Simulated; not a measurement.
**Formation energy and levels of the hydrogen interstitial H_i (bond centre, by O) in YOF (R-3m)**

Wanted: the transition levels of a hydrogen interstitial in YOF (R-3m), from a cell of 36 host atoms with 1 H put in.

Calculated with an electronic-structure code; place-levels on PBEsol runs: charge-transition levels and formation energies with image-charge correction and potential alignment at the atomic sites.

### 1. Starting point

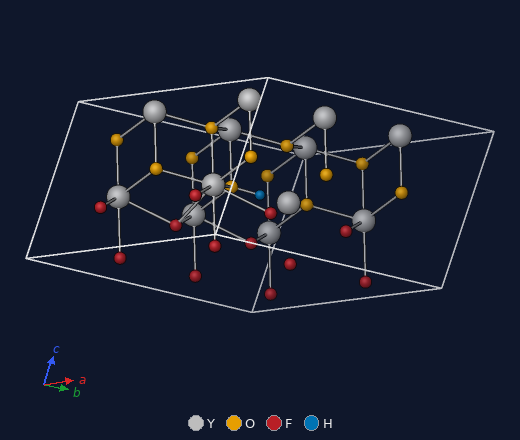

The cell as given, from a free direction (yttrium light grey, oxygen orange, fluorine red, hydrogen blue). Bonds to atoms that aren't drawn are left out.

The cell holds 37 atoms: 12 Y, 12 O, 12 F and 1 H. Cell: a = 7.548 Å, b = 11.323 Å, c = 6.641 Å, α = 73.5°, β = 73.5°, γ = 60.0°. It derives from YOF (space group R-3m). Nearest the centre at fractional (0.280, 0.520, 0.819): H37 at 0.00 Å, Y8 at 1.12 Å, O9 at 1.13 Å, O10 at 2.26 Å, F30 at 2.30 Å, F18 at 2.30 Å, Y7 at 2.76 Å, Y2 at 2.90 Å.

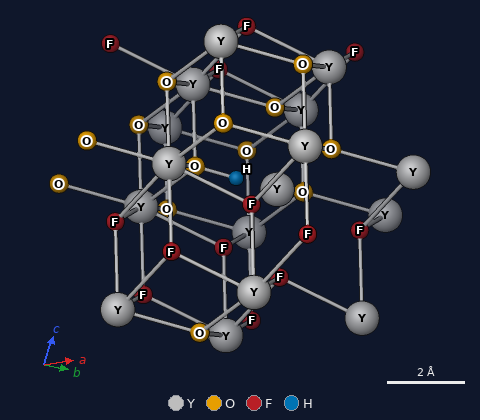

The atoms within 5 Å of the centre.

Structure file:

```xyz
37
Lattice="-3.7742 6.5371 0.0000 -11.3226 0.0000 0.0000 -1.8871 1.0895 6.2730" Properties=species:S:1:pos:R:3 pbc="T T T"
Y    -1.8871    1.0895    1.4039
Y    -5.6613    3.2685    4.8691
O    -3.7742    2.1790    5.4236
O    -3.7742    2.1790    0.8494
F    -5.6613    3.2685    2.4492
F    -1.8871    1.0895    3.8238
Y    -5.6613    1.0895    1.4039
Y    -9.4355    3.2685    4.8691
O    -7.5484    2.1790    5.4236
O    -7.5484    2.1790    0.8494
F    -9.4355    3.2685    2.4492
F    -5.6613    1.0895    3.8238
Y    -9.4355    1.0895    1.4039
Y   -13.2096    3.2685    4.8691
O   -11.3226    2.1790    5.4236
O   -11.3226    2.1790    0.8494
F   -13.2096    3.2685    2.4492
F    -9.4355    1.0895    3.8238
Y    -3.7742    4.3581    1.4039
Y    -7.5484    6.5371    4.8691
O    -5.6613    5.4476    5.4236
O    -5.6613    5.4476    0.8494
F    -7.5484    6.5371    2.4492
F    -3.7742    4.3581    3.8238
Y    -7.5484    4.3581    1.4039
Y   -11.3226    6.5371    4.8691
O    -9.4355    5.4476    5.4236
O    -9.4355    5.4476    0.8494
F   -11.3226    6.5371    2.4492
F    -7.5484    4.3581    3.8238
Y   -11.3226    4.3581    1.4039
Y   -15.0967    6.5371    4.8691
O   -13.2096    5.4476    5.4236
O   -13.2096    5.4476    0.8494
F   -15.0967    6.5371    2.4492
F   -11.3226    4.3581    3.8238
H    -8.4919    2.7238    5.1401
```

Screening for the image-charge correction: ε∞ = (3.57, 3.57, 3.31), ε0 = (13.25, 13.25, 12.58), computed on the host (DFPT, PBEsol).

The cell's shortest repeat is 6.6 Å.

### 2. Charge states

A transition level is the Fermi level at which two charge states cost the same, so each charge needs its own total energy, at its own relaxed structure.

Each atom starts 0.05 Å or so off its site in a random direction. Forces are taken at the zone centre alone. The cell holds 1 electron more than the neutral one, with a uniform background that keeps it neutral on the whole.

One state's input; the others differ in charge, spin, start and seed, and in occupations where the table says so.

qm1.relax/input.yaml reads:

```yaml
crystal:
  lattice:
    - [-3.7741852, 6.53708052, 0.0]
    - [-11.32255559, 0.0, 0.0]
    - [-1.8870926, 1.08951342, 6.27299346]
  atoms:
    - { symbol: "Y", position: [0.12936744, 0.08624496, 0.22379538] }
    - { symbol: "Y", position: [0.37063256, 0.24708838, 0.77620462] }
    - { symbol: O, position: [0.1892345, 0.12615633, 0.86459301] }
    - { symbol: O, position: [0.3107655, 0.207177, 0.13540699] }
    - { symbol: F, position: [0.43492758, 0.28995172, 0.3904345] }
    - { symbol: F, position: [0.06507242, 0.04338161, 0.6095655] }
    - { symbol: "Y", position: [0.12936744, 0.41957829, 0.22379538] }
    - { symbol: "Y", position: [0.37063256, 0.58042171, 0.77620462] }
    - { symbol: O, position: [0.1892345, 0.45948967, 0.86459301] }
    - { symbol: O, position: [0.3107655, 0.54051033, 0.13540699] }
    - { symbol: F, position: [0.43492758, 0.62328506, 0.3904345] }
    - { symbol: F, position: [0.06507242, 0.37671494, 0.6095655] }
    - { symbol: "Y", position: [0.12936744, 0.75291162, 0.22379538] }
    - { symbol: "Y", position: [0.37063256, 0.91375504, 0.77620462] }
    - { symbol: O, position: [0.1892345, 0.792823, 0.86459301] }
    - { symbol: O, position: [0.3107655, 0.87384367, 0.13540699] }
    - { symbol: F, position: [0.43492758, 0.95661839, 0.3904345] }
    - { symbol: F, position: [0.06507242, 0.71004828, 0.6095655] }
    - { symbol: "Y", position: [0.62936744, 0.08624496, 0.22379538] }
    - { symbol: "Y", position: [0.87063256, 0.24708838, 0.77620462] }
    - { symbol: O, position: [0.6892345, 0.12615633, 0.86459301] }
    - { symbol: O, position: [0.8107655, 0.207177, 0.13540699] }
    - { symbol: F, position: [0.93492758, 0.28995172, 0.3904345] }
    - { symbol: F, position: [0.56507242, 0.04338161, 0.6095655] }
    - { symbol: "Y", position: [0.62936744, 0.41957829, 0.22379538] }
    - { symbol: "Y", position: [0.87063256, 0.58042171, 0.77620462] }
    - { symbol: O, position: [0.6892345, 0.45948967, 0.86459301] }
    - { symbol: O, position: [0.8107655, 0.54051033, 0.13540699] }
    - { symbol: F, position: [0.93492758, 0.62328506, 0.3904345] }
    - { symbol: F, position: [0.56507242, 0.37671494, 0.6095655] }
    - { symbol: "Y", position: [0.62936744, 0.75291162, 0.22379538] }
    - { symbol: "Y", position: [0.87063256, 0.91375504, 0.77620462] }
    - { symbol: O, position: [0.6892345, 0.792823, 0.86459301] }
    - { symbol: O, position: [0.8107655, 0.87384367, 0.13540699] }
    - { symbol: F, position: [0.93492758, 0.95661839, 0.3904345] }
    - { symbol: F, position: [0.56507242, 0.71004828, 0.6095655] }
    - { symbol: H, position: [0.280101, 0.520067, 0.819394] }
  host:
    repeats: [2, 3, 1]
    atoms:
      - { symbol: "Y", position: [0.25873487, 0.25873487, 0.22379538] }
      - { symbol: "Y", position: [0.74126513, 0.74126513, 0.77620462] }
      - { symbol: O, position: [0.378469, 0.378469, 0.86459301] }
      - { symbol: O, position: [0.621531, 0.621531, 0.13540699] }
      - { symbol: F, position: [0.86985517, 0.86985517, 0.3904345] }
      - { symbol: F, position: [0.13014483, 0.13014483, 0.6095655] }
total_charge: -1
basis:
  ecutwfc: 420
  xc_grid: 2
hamiltonian:
  xc: pbesol
kpoints:
  mp_grid: { grid: [1, 1, 1] }
scf:
  occupations: { method: fixed }
  max_iter: 80
output:
  forces: true
  charged_corrections:
    epsilon: [3.57, 3.57, 3.31]
    static_epsilon: [13.25, 13.25, 12.58]
    defect_position: [0.280101, 0.520067, 0.819394]
relax:
  f_tol: 0.03
  max_steps: 80
  random_displacement: { amplitude: 0.05, seed: 5822 }
checkpoint:
  write: "../qm1.relax.run"
  compress: false
  write_wavefunctions: true
  write_every: 100000
```

Started as:

```
> dft run input.yaml --threads 2 --pin off --max-ram 3768MiB --backend cpu --events-out ev --progress --plain --runs-dir out
```

The relaxed structure is kept and the sampling changed to a 2×2×2 shifted mesh.

The run of this state that the levels use, under PBEsol:

qm1.point/input.yaml reads:

```yaml
crystal:
  checkpoint: "../qm1.relax.run"
  host: checkpoint
total_charge: -1
basis:
  ecutwfc: 420
  xc_grid: 2
hamiltonian:
  xc: pbesol
kpoints:
  mp_grid: { grid: [2, 2, 2], shift: [0.5, 0.5, 0.5] }
scf:
  occupations: { method: fermi_dirac, width: 0.01 }
  max_iter: 80
output:
  forces: true
  eigenvalues: true
  charged_corrections:
    epsilon: [3.57, 3.57, 3.31]
    static_epsilon: [13.25, 13.25, 12.58]
    defect_position: [0.280101, 0.520067, 0.819394]
  eigenstates: { localisation: true }
  populations: true
  band_densities: [{ bands: [v1, v1] }, { bands: [c1, c1] }]
  write_density: true
  write_potential: true
  volumetric_format: npy
checkpoint:
  read: "../qm1.relax.run"
  write: "../qm1.point.run"
  compress: false
  write_wavefunctions: false
  write_every: 100000
```

Relaxations under PBEsol at the zone centre alone; times on 2 threads of Arm Neoverse V2, shared host:

| charge | moment (μB) | occupations | outcome | steps | largest displacement against the far atoms (Å) | time |
| --- | --- | --- | --- | --- | --- | --- |
| −1 | 0 | fixed | converged | 13 | 1.33 | 47 s |
| 0 | 1 | fixed | converged | 14 | 1.40 | 1.7 min |
| +1 | 0 | fixed | converged | 14 | 1.49 | 51 s |

Single points under PBEsol at a 2×2×2 shifted mesh; times on 2 threads of Arm Neoverse V2, shared host:

| charge | moment (μB) | occupations | outcome | time |
| --- | --- | --- | --- | --- |
| −1 | 0 | fermi-dirac | converged | 47 s |
| 0 | 1 | fermi-dirac | converged | 1.8 min |
| +1 | 0 | fermi-dirac | converged | 47 s |

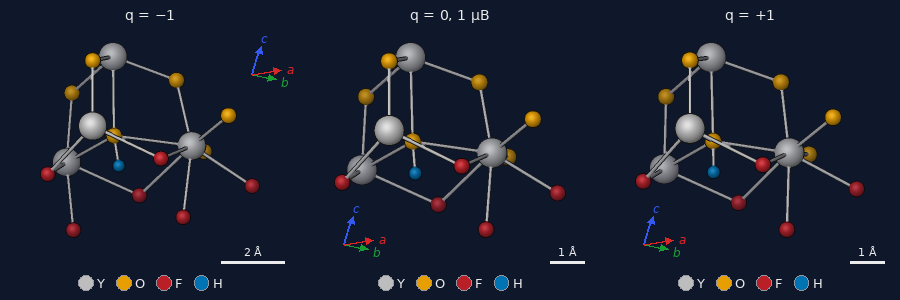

The structures near the centre after relaxation with PBEsol, by charge.

Distances (Å) from H37 to the nearest atoms after relaxation with PBEsol:

| charge | moment (μB) | 1. | 2. | 3. | 4. | 5. | 6. |
| --- | --- | --- | --- | --- | --- | --- | --- |
| −1 | 0 | O 0.98 | F 2.05 | F 2.30 | F 2.44 | Y 2.46 | Y 2.46 |
| 0 | 1 | O 0.98 | F 2.13 | F 2.26 | F 2.31 | Y 2.44 | Y 2.45 |
| +1 | 0 | O 0.98 | F 2.20 | F 2.22 | F 2.23 | Y 2.42 | Y 2.42 |

### 3. Placing the levels, PBEsol

A charged cell interacts with its images and the background, and its potential has another zero than the host's. place-levels removes the first by a point-charge model, screened by the static dielectric constant since the ions have relaxed around the charge, and the second by comparing potentials at atoms far from the defect.

The host is a run of the defect-free crystal in the same cutoffs, grids and k-points, so that basis and sampling errors cancel in part in the differences. The host is run in a cell of 18 atoms on a matching mesh. Its band edges are searched through the zone by a band path, so the gap is smaller than, or equal to, that on the mesh. Chemical potentials are energies per atom of H (H2 molecule), run with the same functional and cutoff.

levels.point.yaml reads:

```yaml
host:
  run: host.point.run
states: [qm1.point.run, q0_M1.point.run, qp1.point.run]
geometry_from:
  qm1.point.run: qm1.relax.run
  q0_M1.point.run: q0_M1.relax.run
  qp1.point.run: qp1.relax.run
  host.point.run: host.relax.run
chemical_potentials:
  H:
    energy: -15.609288
    dataset: "<sha256 of the dataset>"
```

Started as:

```
> dft place-levels levels.point.yaml -- --threads 2 --pin off --max-ram 3768MiB
```

Numbers of over 12 decimals in the logs are rounded to 6 here.

The log of the run:

```text
[... repeated set-up lines and file paths are left out, and long positions are rounded to six places ...]
(+1/0) 4.535 eV above the valence edge, 0.410 eV under the conduction edge
(0/-1) 4.642 eV above the valence edge, 0.304 eV under the conduction edge
formation energy of charge +1: -1.668 eV with the Fermi level at the valence edge
formation energy of charge 0: +2.867 eV with the Fermi level at the valence edge
formation energy of charge -1: +7.509 eV with the Fermi level at the valence edge
  edges by pbesol, gap 4.945 eV; the host is sampled to repeats of 17.04 Å
  the defect's cells are sampled to repeats of 17.04 Å, like sampling
  charge +1: -61979.5394 eV with its correction of +0.200 eV, at epsilon [13.25, 13.25, 12.58], aligned at sites: +0.0048 eV, mean over 25 atomic sites at or beyond 3.32 Å from the defect at [0.2801, 0.5201, 0.8194], with +0.000000 for the charge's moments [...]
  charge 0: +0.000 eV for its dipole among its images, +0.000 omitted
  charge -1: -61953.7389 eV with its correction of +0.060 eV, at epsilon [13.25, 13.25, 12.58], aligned at sites: +0.1358 eV, mean over 25 atomic sites at or beyond 3.32 Å from the defect at [0.2801, 0.5201, 0.8194], with +0.000000 for the charge's moments [...]
  of states[2] (qp1.point.run): how wide its charge is, is not read beside other atoms or cores, and a band state would take no correction. [...]
  of states[1] (q0_M1.point.run): its alignment with the host at atomic sites is doubtful: the mean over the far sites moves by -0.1090 eV from their farther parts to their nearer, more than 0.05 eV. [...]
  of states[0] (qm1.point.run): how wide its charge is, is not read beside other atoms or cores, and a band state would take no correction. [...]
```

Run time: 0.17 s. Hardware: 2 threads of Arm Neoverse V2, shared host.

Under PBEsol the gap is 4.95 eV, (+1/0) 4.53, (0/−1) 4.64 eV.

Levels between the charges placed, in eV above the valence top:

|  | gap (eV) | (+1/0) | (0/−1) |
| --- | --- | --- | --- |
| PBEsol | 4.95 | 4.53 | 4.64 |

Corrections by state:

| charge | moment (μB) | image terms and alignment (eV) | band filling (eV) | ε used | over the lowest of its charge, as the program ranks them, band filling apart (eV) |
| --- | --- | --- | --- | --- | --- |
| +1 | 0.0 | 0.200 | - | principal values (12.58, 13.25, 13.25) | 0.000 |
| 0 | 1.0 | 0.000 | - | - | 0.000 |
| −1 | 0.0 | 0.060 | - | principal values (12.58, 13.25, 13.25) | 0.000 |

From the program's caveats on the states, each cut to its opening words:

- charge +1, −1: how wide its charge is, is not read beside other atoms or cores, and a band state would take no correction
- charge +1: its displacements don't fall off away from the defect: farther atoms stand 0.023 Å off the host's places
- charge 0 (1 μB): its alignment with the host at atomic sites is doubtful: the mean over the far sites moves by -0.1090 eV from their farther parts to their nearer, more than [...]
- charge 0 (1 μB): its displacements don't fall off away from the defect: farther atoms stand 0.047 Å off the host's places
- charge −1: its alignment with the host at atomic sites is doubtful: the mean over the far sites moves by -0.1901 eV from their farther parts to their nearer, more than [...]
- charge −1: the host's ions (past the first shell or, of a walk that freed a part, those that it held) aren't shown at rest: they stand up to 0.266 Å off their sites, 0.85 [...]
- charge −1: its displacements don't fall off away from the defect: farther atoms stand 0.091 Å off the host's places

Chemical potentials of the elements' reference phases, run alike. Formation energies (elemental references), with the Fermi level at the valence top and at the conduction bottom (gap 4.95 eV):

| charge | at valence top (eV) | at conduction bottom (eV) | correction included (eV) |
| --- | --- | --- | --- |
| +1 | -1.67 | 3.28 | 0.20 |
| 0 | 2.87 | 2.87 | 0.00 |
| −1 | 7.51 | 2.56 | 0.06 |

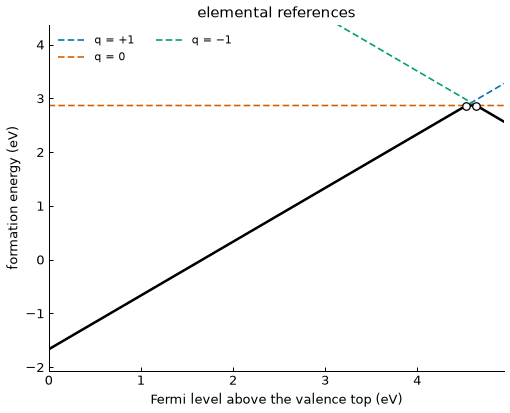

Formation energy against Fermi level; the thick line follows the lowest charge state and circles mark the transition levels.

### 4. The same at the relaxations' own k-points

The relaxations' own energies give the levels at their sampling, for comparison.

levels.relax_mesh.yaml reads:

```yaml
host:
  run: host.relax.run
states: [qm1.relax.run, q0_M1.relax.run, qp1.relax.run]
chemical_potentials:
  H:
    energy: -15.609288
    dataset: "<sha256 of the dataset>"
```

Started as:

```
> dft place-levels levels.relax_mesh.yaml -- --threads 2 --pin off --max-ram 3768MiB
```

The log of the run:

```text
(+1/0) 4.478 eV above the valence edge, 0.438 eV under the conduction edge
(0/-1) 4.547 eV above the valence edge, 0.369 eV under the conduction edge
formation energy of charge +1: -1.673 eV with the Fermi level at the valence edge
formation energy of charge 0: +2.805 eV with the Fermi level at the valence edge
formation energy of charge -1: +7.352 eV with the Fermi level at the valence edge
  edges by pbesol, gap 4.916 eV; the host is sampled to repeats of 6.64 Å
[... the lines on each state left out ...]
```

It took 0.09 s on 2 threads.

Levels between neighbouring charges, in eV above the valence top:

|  | gap (eV) | (+1/0) | (0/−1) |
| --- | --- | --- | --- |
| the zone centre alone | 4.92 | 4.48 | 4.55 |
| a 2×2×2 shifted mesh | 4.95 | 4.53 | 4.64 |

Going from the zone centre alone to a 2×2×2 shifted mesh moves the levels that carry no band-filling term by up to 0.09 eV and formation energies against the elements by up to 0.16 eV.

### 5. place-levels, LDA

LDA on the same structure is run to see how far the result rests on the functional, though not on the errors that semilocal functionals share; the sampling changes too, to the zone centre alone, so differences hold both changes.

qm1.lda/input.yaml, as its differences from qm1.point/input.yaml of step 2:

```diff
@@ -8,5 +8,5 @@
 hamiltonian:
-  xc: pbesol
+  xc: lda
 kpoints:
-  mp_grid: { grid: [2, 2, 2], shift: [0.5, 0.5, 0.5] }
+  mp_grid: { grid: [1, 1, 1] }
 scf:
@@ -28,4 +28,3 @@
 checkpoint:
-  read: "../qm1.relax.run"
-  write: "../qm1.point.run"
+  write: "../qm1.lda.run"
   compress: false
```

Run time: 7.3 s. Hardware: 2 threads; peak memory 0.55 GiB.

levels.lda.yaml reads:

```yaml
host:
  run: host.lda.run
states: [qm1.lda.run, q0_M1.lda.run, qp1.lda.run]
geometry_from:
  qm1.lda.run: qm1.relax.run
  q0_M1.lda.run: q0_M1.relax.run
  qp1.lda.run: qp1.relax.run
  host.lda.run: host.relax.run
chemical_potentials:
  H:
    energy: -15.478237
    dataset: "<sha256 of the dataset>"
```

Started as:

```
> dft place-levels levels.lda.yaml -- --threads 2 --pin off --max-ram 3768MiB
```

The log of the run:

```text
(+1/0) 4.568 eV above the valence edge, 0.295 eV under the conduction edge; not on the lower envelope
(0/-1) 4.504 eV above the valence edge, 0.359 eV under the conduction edge; not on the lower envelope
[...]
formation energy of charge +1: -1.927 eV with the Fermi level at the valence edge
formation energy of charge 0: +2.641 eV with the Fermi level at the valence edge
formation energy of charge -1: +7.145 eV with the Fermi level at the valence edge
  edges by lda, gap 4.863 eV; the host is sampled to repeats of 6.64 Å
[... the lines on each state left out ...]
```

The job ended after 0.15 s (2 threads).

Under LDA the gap is 4.86 eV, (+1/0) 4.57, (0/−1) 4.50 eV; the steps are inverted, so the lowest state changes at (+1/−1) 4.54 eV.

### 6. Another choice

The levels are placed again with one choice changed, to see how much they rest on it.

levels.try0.yaml is levels.point.yaml with these lines changed:

```diff
+epsilon: 1.0001
+static_epsilon: 1.0001
```

Started as:

```
> dft place-levels levels.try0.yaml -- --threads 2 --pin off --max-ram 3768MiB
```

The log of the run:

```text
(+1/0) 3.009 eV above the valence edge, 1.936 eV under the conduction edge
(0/-1) 5.414 eV above the valence edge (+6.164 eV without the band-filling correction), in the conduction band
formation energy of charge +1: -0.142 eV with the Fermi level at the valence edge
formation energy of charge 0: +2.867 eV with the Fermi level at the valence edge
formation energy of charge -1: +8.281 eV with the Fermi level at the valence edge
  edges by pbesol, gap 4.945 eV; the host is sampled to repeats of 17.04 Å
[... the lines on each state left out ...]
```

It took 0.15 s on 2 threads of Arm Neoverse V2, shared host.

The change: no screening of the image charge.

Levels in eV above the valence top; the changed ones are not the defect's:

|  | gap (eV) | (+1/0) | (0/−1) |
| --- | --- | --- | --- |
| changed | 4.95 | 3.01 | 5.41 |
| as set up | 4.95 | 4.53 | 4.64 |

The largest shift is 1.53 eV, band-filling terms included.

### 7. The ladder

Levels between neighbouring charges, in eV above each run's own valence top:

|  | gap (eV) | (+1/0) | (0/−1) | CPU time a state at this stage (restarts are quicker than cold starts) |
| --- | --- | --- | --- | --- |
| PBEsol, 2×2×2 shifted mesh | 4.95 | 4.53 | 4.64 | 2.2 min |
| LDA on PBEsol structures, zone centre alone | 4.86 | 4.57 | 4.50 | 26 s |

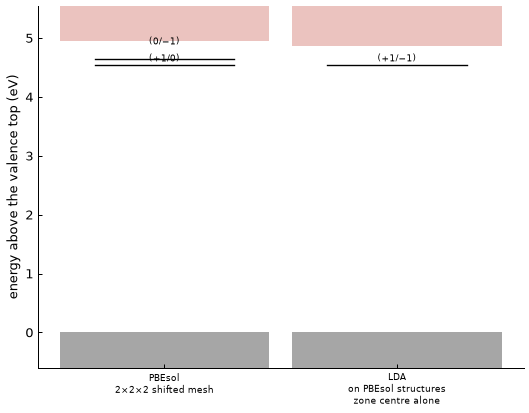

Levels between stable charges at each rung, each against its own band edges (shaded).

### 8. What came out

| Property | Result |
| --- | --- |
| gap of the host | 4.95 eV (PBEsol) |
| level (plus 1/0) | 4.53 eV above the valence top |
| level (0/minus 1) | 4.64 eV above the valence top |
| lowest of the charges placed, just above the valence top (0.02 eV) | +1 |
| lowest of the charges placed, just below the conduction bottom (0.02 eV) | −1 |
| lowest formation energy at mid-gap of the charges run, elemental references | 0.80 eV |

What this shows: Of the charges placed (−1, 0 and +1), the lowest changes at 4.53 eV (+1/0) and 4.64 eV (0/−1) above the valence top, in a gap of 4.95 eV. Charges above +1 and below −1 were not placed, so these runs say nothing of levels that involve them. States placed: +1 at 0 μB; 0 at 1 μB; −1 at 0 μB. Other spin states or structures, where not listed, weren't placed. At charge −1, 0 and +1 the atom put in ends up to 1.4 Å from its starting place, so the name tells the start alone and the levels can join different sites. H is taken at its element; compounds, which aren't counted here, bound the chemical potentials and would shift these formation energies. Going from the zone centre alone to a 2×2×2 shifted mesh moves the levels that carry no band-filling term by up to 0.09 eV and formation energies against the elements by up to 0.16 eV. The program doubts the alignment of potentials for at least one state, a sign that the cell is small. Limits: the images are only 6.6 Å apart; PBEsol makes the gap too small and tends to spread out bound carriers; where a gas molecule sets a chemical potential or the host's formation energy, its binding is uncorrected; force components of up to 0.32 eV/Å remain in a run at the final settings.

[Logs are printed without paths, hosts, clocks, repeated set-up lines and the standing remarks that a program may print on its own settings, such as how far it seeks lower states.]

[Hosts, paths, dates, database ids (printed as entryN), source tags and the programs' standing remarks are cut or masked in the printed files.]

[Where a table of states has a column of steps, it counts the stored structures, which are thinned; the runs took as many ionic steps or more.]

[A defect's name tells the site on which it was built; relaxed atoms can leave that site.]

[For some hosts the program warned that the k-mesh of the response run may be too coarse for force constants and the static dielectric constant; such warnings are not shown here.]
